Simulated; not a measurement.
# How much light does one layer of MoO₂F₂ absorb?

A sheet of MoO₂F₂, a = 4.004 Å in the plane. Its cell was built from a single layer of WO₂F₂, with all W replaced by Mo. The program computed the response with LDA, for independent particles, on a mesh of 10 × 10 × 1 k-points, with Gaussian lines of 0.08 eV full width, widened afterwards by a Gaussian of 0.20 eV. The curve is for a free sheet in a vacuum, with light falling on it at a right angle.

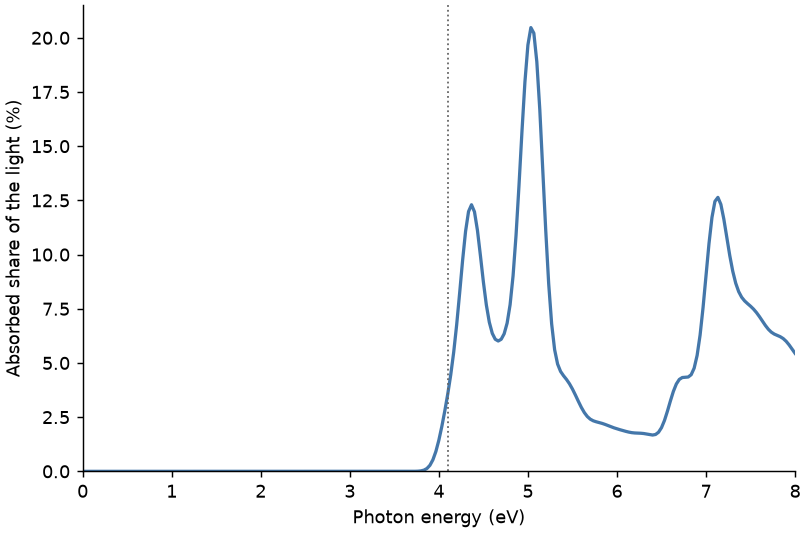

The dotted line marks the smallest vertical gap on the mesh, 4.10 eV. In the range drawn absorption is strongest at 5.0 eV, where the sheet takes up 20.5 % of the light. The first maximum lies at 4.4 eV with 12.3 %.

Weak waves in the curves can still stem from the k-mesh. The attraction between electron and hole, which binds excitons especially strongly in sheets, is left out. Local fields are left out too. The smallest gap of all, 3.09 eV on the mesh, is indirect; the weak absorption that sets in there needs phonons and is missing here. LDA as a rule gives too small a gap, which the missing attraction, strong in sheets, offsets in part. Whether the sheet is stable in this form isn't tested.

Cost of the run (SCF and optical response, LDA, MoO2F2, 5 atoms, k-mesh 7×7×1, cutoff 420 eV, dense mesh 10×10×1): 17 s of wall time on 4 threads of AMD EPYC 9R45 (Zen 5), shared host.
